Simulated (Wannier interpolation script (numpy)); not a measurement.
# How LuSb turns charge current into spin current

LuSb, cubic, space group Fm3̄m (No. 225); a = 6.079 Å. The sum runs over 60 × 60 × 60 k-points of a Wannier model, built from a PBE run with spin–orbit coupling in the unnamed code on 4 × 4 × 4 points, with Fermi occupations at 300 K. The component σ^z_xy gives the flow along x of spin along z when the field points along y; the unit is (ħ/e) S/cm, and numbers given in ħ/2e are twice as large. In this cubic crystal one number holds for every such set of perpendicular axes, up to the sign.

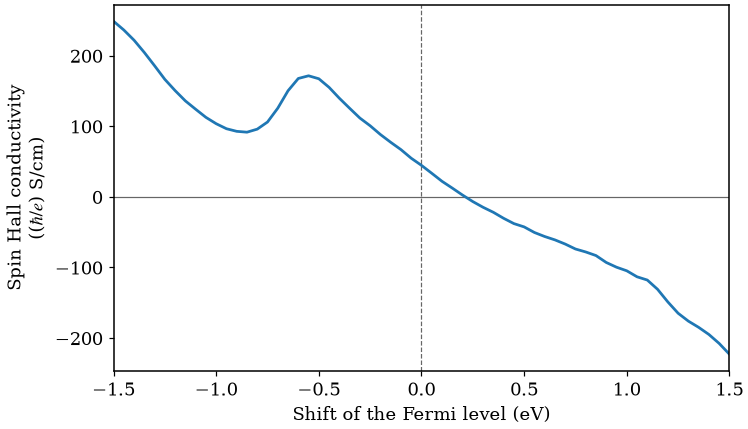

At the Fermi level the spin Hall conductivity is 45 (ħ/e) S/cm. It is sensitive to the filling: within 0.1 eV to either side it ranges from 22 to 67 (ħ/e) S/cm. The curve crosses zero at about +0.20 eV. The curve lies farthest from zero at −1.50 eV, the edge of the range, with 249 (ħ/e) S/cm. Other potentials or Wannier functions can move such values by a tenth or more. Shifting the Fermi level leaves the bands as they are, which real doping does only roughly. What impurities add to the effect isn't part of this sum.

Unless a measurement is named, the values are calculated.

Run time: 41 s on 2 threads of Arm Neoverse V2, shared host (Wannier interpolation script, sums over meshes up to 60×60×60, PBE, spin-orbit, LuSb, 2 atoms, k-mesh 4×4×4, cutoff 420 eV). The earlier runs whose files it reads are not counted.
